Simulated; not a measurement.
# Functionals, potentials and the resistivity of Lu (P6_3/mmc), part 4 of 5

Each step names its level of theory.

So far, coupling constant λ: step 4 (resistivity: LDA at its own relaxed cell) 0.516; step 6 (resistivity: PBEsol at its own relaxed cell) 0.474; step 7 (coupling and resistivity: the database cell, unrelaxed, PBE) 0.484; step 9 (resistivity: PseudoDojo files, PBE PseudoDojo norm-conserving) 0.457. Also resistivity at 300 K (μΩ cm): step 4 32.6; step 6 34.8; step 7 45.3; step 9 39.6.

### Step 10. Coupling and resistivity: finite displacements

Finite displacements in a supercell are the other road to force constants and couplings; here with the base functional.

This step: DFT PBE, scalar-relativistic, plane waves, PAW.

input.yaml reads:

```yaml
crystal:
  lattice:
    - [3.5047617492, 0.0, 0.0]
    - [-1.7523808746, 3.035212709, 0.0]
    - [0.0, 0.0, 5.4630268979]
  atoms:
    - { symbol: Lu, position: [0.3333333333, 0.6666666667, 0.25] }
    - { symbol: Lu, position: [0.6666666667, 0.3333333333, 0.75] }
kpoints:
  mp_grid: { grid: [9, 9, 4] }
hamiltonian:
  xc: pbe
scf:
  occupations: { method: methfessel_paxton, width: 0.2 }
output:
  eigenvalues: true
phonons:
  method: fd
  supercell: [3, 3, 1]
  temperatures: { t_max: 1000, t_step: 50 }
  qpath:
    path:
      - [[0.0, 0.0, 0.0], [0.5, 0.0, 0.0], [0.33333333, 0.33333333, 0.0], [0.0, 0.0, 0.0], [0.0, 0.0, 0.5], [0.5, 0.0, 0.5], [0.33333333, 0.33333333, 0.5], [0.0, 0.0, 0.5]]
      - [[0.5, 0.0, 0.5], [0.5, 0.0, 0.0]]
      - [[0.33333333, 0.33333333, 0.5], [0.33333333, 0.33333333, 0.0]]
    npoints: 10
  electrical_resistivity:
    mesh: [12, 12, 8]
    temperatures: [20.0, 50.0, 80.0, 100.0, 150.0, 200.0, 273.0, 300.0, 400.0, 500.0, 600.0, 800.0]
  superconductivity: { mesh: [12, 12, 8], eliashberg_equations: false }
```

The run is started by

```console
$ dft run input.yaml --threads 4 --pin off --max-ram 10240MiB --backend cpu --events-out ev --progress --plain --runs-dir out
```

Numbers of over 12 decimals in the logs are rounded to 6 here.

Output:

```text
[...]
Crystal: 18 atoms, lattice volume = 523.026 Å³
Basis set: ecut = 420 eV, 10213 PW (Γ), exchange–correlation on 144×144×80 points (8 copies of the dense FFT grid, shifted against one another)
Bands: 279, of which v1, the nominal top of the filled ones, is band 225 counted from 1 (224 counted from 0)
Symmetry: 216 space group operations
k-points: 9 of 36
[...]
SCF iter   1: F=—  HF=-265183.770391 eV  |F-HF|=—  |Δ(HF+E_count)|=         —  Δρ=1.30e-7  dr2=6.20e-11  ethr=1.00e-12  ⟨swp⟩=3.0  Hψ=6298  notcnv=0
[...]
SCF iter   2: F=-265183.770391 eV  HF=-265183.770391 eV  |F-HF|=1.16e-10  |Δ(HF+E_count)|=  5.82e-11  S|Δr|=    0.00e0  Δρ=7.55e-8  dr2=1.94e-11  ethr=1.00e-12  ⟨swp⟩=5.2  Hψ=10276  notcnv=0
SCF 1 converged in 2 iterations: F = -265183.770391 eV  dr2 = 1.94e-11
[...]
Symmetry: 1 space group operations
k-points: 19 of 36 (time reversal used)
iter 1 solved again at ethr=1.08e-8 eV; its pass at ethr=3.10e-3 eV (dr2=4.84e-5 eV) is discarded
[...]
SCF iter  13: F=-265183.770375 eV  HF=-265183.770375 eV  |F-HF|=5.82e-11  |Δ(HF+E_count)|=  5.82e-11  S|Δr|=    0.00e0  Δρ=1.38e-8  dr2=1.29e-12  ethr=1.00e-12  ⟨swp⟩=6.6  Hψ=31446  notcnv=0
SCF 2 converged in 13 iterations: F = -265183.770375 eV  dr2 = 1.29e-12
[...]
Crystal: 2 atoms, lattice volume = 58.114 Å³
Basis set: ecut = 420 eV, 1105 PW (Γ), exchange–correlation on 48×48×80 points (8 copies of the dense FFT grid, shifted against one another)
Bands: 31, of which v1, the nominal top of the filled ones, is band 25 counted from 1 (24 counted from 0)
Symmetry: 24 space group operations
k-points: 36 of 324
[...]
SCF iter   1: F=—  HF=-29464.871123 eV  |F-HF|=—  |Δ(HF+E_count)|=         —  Δρ=2.10e-3  dr2=1.84e-3  ethr=1.77e-3  ⟨swp⟩=5.2  Hψ=4675  notcnv=0
[...]
SCF iter  10: F=-29464.863377 eV  HF=-29464.863377 eV  |F-HF|=3.64e-12  |Δ(HF+E_count)|=  9.82e-11  S|Δr|=    0.00e0  Δρ=1.27e-7  dr2=6.87e-12  ethr=1.00e-12  ⟨swp⟩=4.0  Hψ=3684  notcnv=0
SCF 3 converged in 10 iterations: F = -29464.863377 eV  dr2 = 6.87e-12
[...]
SCF converged after 2 iterations
[...]
Free energy (F): -265183.770391 eV
[...]
Internal energy: -265183.817321 eV  (E = F + TS)
E sigma→0 (E₀):  -265183.782124 eV
Entropy (-TS):   0.046930 eV (2.607 meV/atom)
Fermi energy:    13.759352 eV
[...]
--- Band table (eV; the first three rows and the last of 9) ---
  k-point 0: bands = [... 221 lower, 13.2525, 13.2525, 13.2525, 13.2525, 13.2525, 13.8172, 13.8172, 13.8172, ... 50 higher]
  k-point 1: bands = [... 221 lower, 13.4290, 13.4290, 13.4290, 13.4290, 13.4290, 13.9978, 13.9978, 13.9978, ... 50 higher]
  k-point 2: bands = [... 221 lower, 13.9909, 13.9909, 13.9909, 13.9909, 13.9909, 13.9909, 13.9909, 13.9909, ... 50 higher]
  k-point 8: bands = [... 221 lower, 13.9230, 13.9287, 13.9287, 13.9287, 13.9287, 13.9287, 13.9287, 14.5017, ... 50 higher]
--- Phonons: 1 displaced member + reference (amplitude 0.0025 Å, Σ member SCF iterations 13) ---
  symmetry images taken by strict's conditions (phonons.symmetry_images: auto; settled by the scattering of the electrons by the phonons, which is asked for)
  ASR residual: 2.188e-5 → 0.000e0 eV/Å²; symmetrization residual: 2.442e-5 eV/Å²
  largest component of a force at the reference: 1.2e-17 eV/Å
  ASR residual per site (eV/Å²): 2.19e-5 2.19e-5
  Γ frequencies (cm⁻¹): 0.00 0.00 0.00 75.37 75.37 122.82
[...]
--- Electrical resistivity: potentials and phonons of a 3×3×1 supercell ---
[...]
at the Fermi level of each mesh (of a tensor a third of its trace):
[...]
12×12×8                     1.6659              4.0799    0.4580    0.5007          10.301
          6×6×4                     1.5431              3.4424    0.4334    0.5016          10.368
  resistivity on the deck's mesh, µΩ·cm:
[...]
20.00     1.4827e-1              no     1.8085e-1     1.8085e-1     8.3128e-2       2.5906e-1         1.8232e-1
     50.00      3.5609e0              no      4.3349e0      4.3349e0      2.0127e0        4.1582e0          3.5288e0
     80.00      8.4431e0              no      1.0271e1      1.0271e1      4.7873e0        9.0168e0          8.0816e0
    100.00      1.1529e1              no      1.4021e1      1.4021e1      6.5458e0        1.2143e1          1.0972e1
    150.00      1.8794e1              no      2.2832e1      2.2832e1      1.0717e1        1.9645e1          1.7810e1
    200.00      2.5774e1              no      3.1275e1      3.1275e1      1.4773e1        2.6940e1          2.4401e1
    273.00      3.5854e1              no      4.3432e1      4.3432e1      2.0697e1        3.7568e1          3.3934e1
    300.00      3.9592e1              no      4.7933e1      4.7933e1      2.2910e1        4.1535e1          3.7472e1
    400.00      5.3577e1              no      6.4737e1      6.4737e1      3.1256e1        5.6481e1          5.0710e1
    500.00      6.7783e1              no      8.1748e1      8.1748e1      3.9855e1        7.1809e1          6.4138e1
    600.00      8.2156e1              no      9.8887e1      9.8887e1      4.8693e1        8.7431e1          7.7692e1
    800.00      1.1113e2              no      1.3321e2      1.3321e2      6.6992e1        1.1922e2          1.0489e2
[...]
vibrations of 9 cells: unjudged by the run; compare a larger repeat
[...]
--- Superconductivity: potentials and phonons of a 3×3×1 supercell ---
[...]
mesh         λ    ħω_log (meV)  μ* declared at (meV)
        12×12×8    0.4580          10.301               10.883
          6×6×4    0.4334          10.368               10.890
  λ by the species' shares of the modes' patterns: Lu 0.4580
[...]
0.08      1.395         1.422             -             -             -             -              -
      0.10      1.000         1.018             -             -             -             -              -
      0.12      0.678         0.689             -             -             -             -              -
      0.13      0.544         0.553             -             -             -             -              -
      0.14      0.428         0.434             -             -             -             -              -
      0.16      0.246         0.249             -             -             -             -              -
      0.20      0.053         0.054             -             -             -             -              -
[...]
vibrations of 9 cells: unjudged by the run; compare a larger repeat
[...]
```

Wall time 2.3 min (4 threads of Intel Xeon Platinum 8488C (Sapphire Rapids), shared host); peak memory 4.2 GiB.

This step gave:

| Property | Result |
| --- | --- |
| volume per atom | 29.06 Å³ |
| zero point energy | 0.03244 eV/cell |
| resistivity at 300 K | 39.59 μΩ cm, mean of the axes |
| coupling constant λ | 0.458 |
| transport coupling constant λ_tr | 0.4877, 0.4877, 0.5266 (xx, yy, zz) |
| Drude plasma energy | 3.407, 3.407, 5.169 eV (xx, yy, zz) |
| resistivity times mean free path | 14.73, 14.73, 6.146 × 10⁻¹⁶ Ω m² (xx, yy, zz) |
| coupling λ by branch | 0.0797, 0.0897, 0.0693, 0.0798, 0.0761, 0.0634 (branches by rank of frequency) |

Resistivity, by row:

| T (K) | ρ_xx (μΩ cm) | ρ_yy | ρ_zz | ρ by Ziman's lowest order, mean | ρ by relaxation times, mean | within 2 % of the coarser mesh |
| --- | --- | --- | --- | --- | --- | --- |
| 20 | 0.1808 | 0.1808 | 0.08313 | 0.2591 | 0.1823 | no |
| 50 | 4.335 | 4.335 | 2.013 | 4.158 | 3.529 | no |
| 80 | 10.27 | 10.27 | 4.787 | 9.017 | 8.082 | no |
| 100 | 14.02 | 14.02 | 6.546 | 12.14 | 10.97 | no |
| 150 | 22.83 | 22.83 | 10.72 | 19.64 | 17.81 | no |
| 200 | 31.27 | 31.27 | 14.77 | 26.94 | 24.4 | no |
| 273 | 43.43 | 43.43 | 20.7 | 37.57 | 33.93 | no |
| 300 | 47.93 | 47.93 | 22.91 | 41.53 | 37.47 | no |
| 400 | 64.74 | 64.74 | 31.26 | 56.48 | 50.71 | no |
| 500 | 81.75 | 81.75 | 39.85 | 71.81 | 64.14 | no |
| 600 | 98.89 | 98.89 | 48.69 | 87.43 | 77.69 | no |
| 800 | 133.2 | 133.2 | 66.99 | 119.2 | 104.9 | no |

By its own test the run is not converged in the mesh. λ = 0.458 and 39.6 μΩ cm at 300 K. This session holds no earlier run at the same level of theory and cell to set it against. The run's own test puts 42 % between its two finest meshes on the component of the resistivity at 300 K that moves most, so it is not converged.

### Step 11. Tight relaxation (r2SCAN, PAW)

The cell is relaxed at this level, with tight thresholds.

This step: DFT r2SCAN, scalar-relativistic, plane waves, PAW.

input.yaml, the sections that differ from step 10:

```yaml
kpoints:
  mp_grid: { grid: [9, 9, 6] }
hamiltonian:
  xc: r2scan
output:
  forces: true
  stress: true
  eigenvalues: true
relax:
  adjacent_minimum: "off"
  f_tol: 0.001
  max_steps: 60
  cell: { stress_tol: 0.01 }
# crystal, scf: as in step 10
# phonons: removed
```

Output:

```text
[the first part of the log is left out]
  E_vxc        = -582.229967  (∫ρ·V_xc dr)
  E_paw        = -14767.620528  (= ΣΔE_a)
  E_vpaw       = 724.314882  (= ΣTr[D̂ρ^β])
  E_aug_tail   = 0.000026  (compensation charges beyond the density's cutoff)
  E_vtau       = 31.840655  (kinetic-family band-sum trace: ∫τ·v_τ [+ j·A + Jᵃ·Aᵃ] dr)
  E_ewald      = -8460.333311
  E_core_change = 1.355046  (= ΣΔE_core)
  E_smearing   = -0.002607  (= −TS)
  E_closure    = 0.000000  (closes the sum)
  Σ components = -29487.396269   (vs F -29487.396269, Δ=0.00e0)
[...]
--- Stress (GPa, compression-positive) ---
       -0.000647       0.000000       0.000000
        0.000000      -0.000647      -0.000000
        0.000000      -0.000000      -0.001730
  P = ⅓ Tr σ = -0.0010 GPa (-0.010 kbar)
--- Band table (eV; the first three rows and the last of 48) ---
[...]
--- Relaxed structure (3 steps of the walk, 3 accepted, 1 SCFs on fresh bases) ---
[...]
cell:  # Å, volume = 57.9474 Å³
    - [3.501030, 0, 0]
    - [-1.750515, 3.031981, 0]
    - [0, 0, 5.458981]
  atoms:
    - { symbol: Lu, position: [0.333333, 0.666667, 0.25] }
    - { symbol: Lu, position: [0.666667, 0.333333, 0.750000] }
```

The job ended after 9.4 s (4 threads; peak memory 0.61 GiB).

Step by step:

| step | energy less that of the first step (eV) | largest force component (eV/Å) | pressure (GPa) | volume (Å³) |
| --- | --- | --- | --- | --- |
| 1 | 0.0000 | 0.0000 | -0.14 | 58.11 |
| 2 | -0.0001 | 0.0000 | 0.02 | 57.92 |
| 3 | -0.0001 | 0.0000 | 0.00 | 57.95 |
| 4 | -0.0001 | 0.0000 | 0.00 | 57.95 |

The log counts 1 steps on a newly chosen plane-wave basis, not all of them marked here; energy and pressure can jump at such steps.

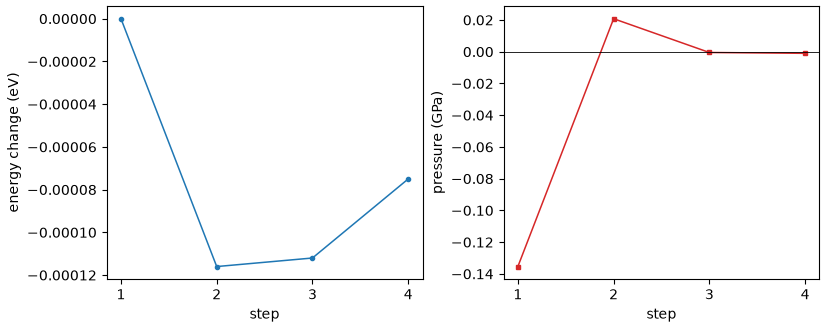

Energy and pressure along the relaxation.

| conventional cell, symmetrised | before | after | change |
| --- | --- | --- | --- |
| a (Å) | 3.505 | 3.501 | -0.1 % |
| b (Å) | 3.505 | 3.501 | -0.1 % |
| c (Å) | 5.463 | 5.459 | -0.1 % |
| volume (Å³/atom) | 29.06 | 28.97 | -0.3 % |

Final coordinates:

```cif
data_structure
_symmetry_space_group_name_H-M 'P 1'
_symmetry_Int_Tables_number 1
_cell_length_a 3.5010
_cell_length_b 3.5010
_cell_length_c 5.4590
_cell_angle_alpha 90.000
_cell_angle_beta 90.000
_cell_angle_gamma 120.000
_cell_volume 57.95
loop_
_atom_site_label
_atom_site_type_symbol
_atom_site_fract_x
_atom_site_fract_y
_atom_site_fract_z
_atom_site_occupancy
Lu1 Lu 0.33333 0.66667 0.25000 1
Lu2 Lu 0.66667 0.33333 0.75000 1
```

Numbers from this step:

| Quantity | Value |
| --- | --- |
| pressure | -0.001008 GPa |
| volume per atom | 28.97 Å³ |

The largest force is now zero by symmetry and the largest stress component 0.0017 GPa, small enough for phonons.

(Part 4 of 5 ends here.)

[Logs are printed without paths, hosts, clocks, repeated set-up lines and the standing remarks that a program may print on its own settings, such as how far it seeks lower states.]

[Hosts, paths, dates, database ids (printed as entryN), source tags and the programs' standing remarks are cut or masked in the printed files.]
